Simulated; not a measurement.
# Ga₂Os in the zone of its parent lattice

Ga₂Os in the orthorhombic space group Fddd, a = 4.740 Å, b = 8.242 Å and c = 8.747 Å. Its primitive cell is three times as large as that of a simpler lattice with two atoms a cell, if the elements that take turns on its sites are counted as one. Left: every level that holds over 1.5 % of a small-cell state at that k, drawn alike. Right: the same levels with an area in proportion to that share. Calculated with the r²SCAN functional (a plane-wave cutoff of 500 eV and 10 × 10 × 10 k-points). Zero is the highest filled state on the path. Labels are those of the small cell's zone, taken as ideal.

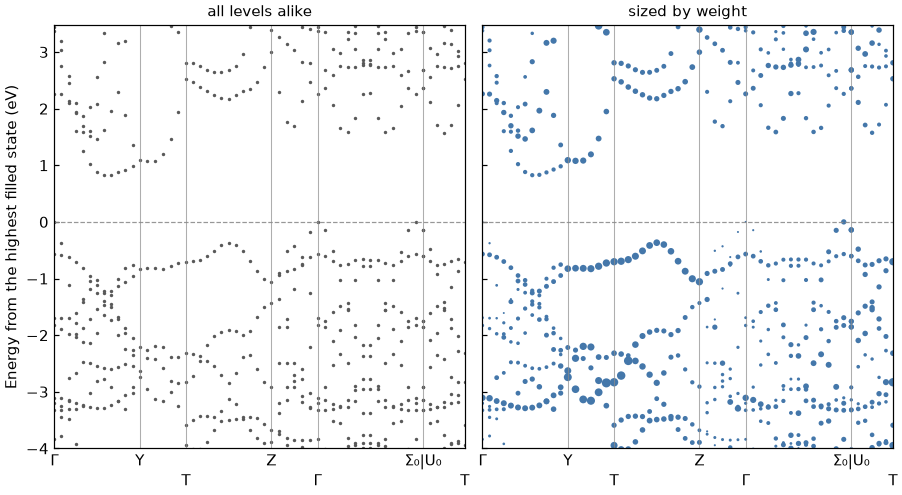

Between −4.0 eV and the highest filled state on the path, 16 % of the weight lies in levels that hold at least 0.8 of a state (levels at one energy counted together), and 61 % in levels under half. Levels that share a state thus hold most of the filled weight in this range. Deeper bands aren't counted, and may be mixed less or more. The gap on this path is 0.82 eV.

**Why are some of the bands faint?** The true cell is three times as large, so three wave vectors of the small cell fold onto one, and the order mixes their states. A state's shares over them add up to one. A state that is faint here has its weight at the others.

Gaps from this functional are too small as a rule. The run has no spin–orbit coupling, which matters for Os.

Cost of the run (SCF, states at listed k-points, bands and DOS, r2SCAN, Ga2Os, 6 atoms, k-mesh 10×10×10, cutoff 500 eV, dense mesh 14×14×14): 37 s of wall time on 4 threads of Intel Xeon Platinum 8488C (Sapphire Rapids), shared host.
